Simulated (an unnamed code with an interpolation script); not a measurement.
# Density of states of AlPO₄: LDA and G₀W₀

AlPO₄ (space group P2₁, No. 4); a = 4.982 Å, b = 8.271 Å, c = 5.061 Å and β = 118.6°. LDA levels and G₀W₀ quasiparticle levels, both computed with an electronic-structure code and interpolated to a dense mesh through Wannier functions; each level is drawn as a Gaussian (σ = 0.21 eV), and only the bands next to the gap are shown, the empty ones as far up as the interpolation can be trusted.

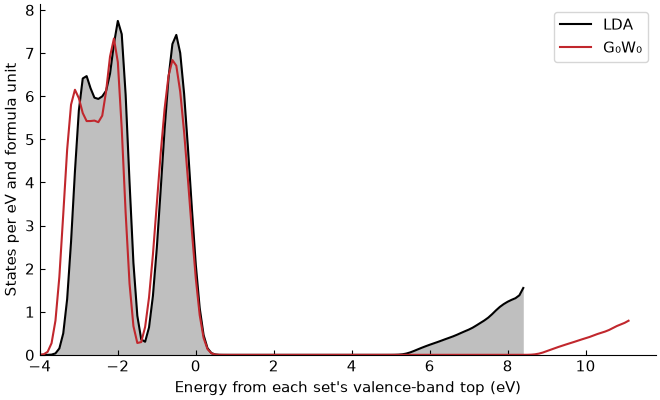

The quasiparticle correction widens the gap from 5.48 to 8.87 eV. With larger bases and denser meshes the G₀W₀ gap would still shift a little. It also depends on the LDA levels that it starts from. Whether AlPO₄ takes this structure at room conditions isn't tested here.

Wall times in the study that this comes from, which may hold more runs than are used here (LDA, AlPO4, 12 atoms, k-mesh 4×2×4, cutoff 420 eV), all on 1 × NVIDIA GB200 (shared by up to 2 runs) with 16 threads of Arm Neoverse V2, shared host:

| run | empty bands | screening cutoff | frequencies | wall time |
| --- | --- | --- | --- | --- |
| SCF and Wannier overlaps | – | – | – | 11 s |
| G0W0 | 1357 | 220 eV | contour deformation | 6.3 min |
